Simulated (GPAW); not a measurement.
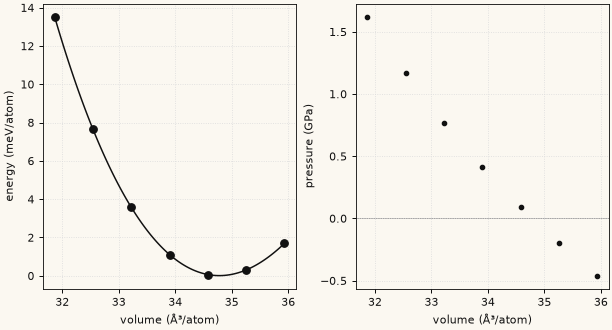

The plot gives the computed energy and pressure against volume for NaI, space group Fm-3m (No. 225).

The given structure:
```yaml
crystal:
  lattice:
    - [0.00000, 3.23640, 3.23640]
    - [3.23640, 0.00000, 3.23640]
    - [3.23640, 3.23640, 0.00000]
  atoms:
    - { symbol: I, position: [0.50000, 0.50000, 0.50000] }
    - { symbol: Na, position: [0.00000, 0.00000, 0.00000] }
```

How it was computed, with GPAW 26.7.0: PAW DFT in plane waves, on a grid or in atomic orbitals, no spin polarisation; energies at scaled volumes of the given cell, shape and fractions fixed, counted from the fit's minimum, third-order Birch-Murnaghan fit. Level: PW91.

```tsv
setting	value
k mesh	6×6×6
occupations	Fermi–Dirac
smearing width	0.05 eV
potentials	PAW data sets made by gpaw setup for the functional
wave cutoff	800 eV
program settings	basis pw
```

Question: How stiff is the solid, and where is its volume at rest?

Answer: A third-order Birch–Murnaghan fit gives V0 = 34.78 Å³/atom, B0 = 15 GPa and B′ = 4.7.

Question: How does the pressure vary with volume?

Answer: It falls from 1.62 GPa at volume 31.86 Å³/atom to −0.46 GPa at 35.93 Å³/atom, and changes sign near 34.79 Å³/atom.

Timing: the PW91 equation of state behind this (2 atoms in its input) needed 48 s of wall time on one thread of Intel Xeon 6975P-C (Granite Rapids). The host was shared with other jobs, which can slow a run.
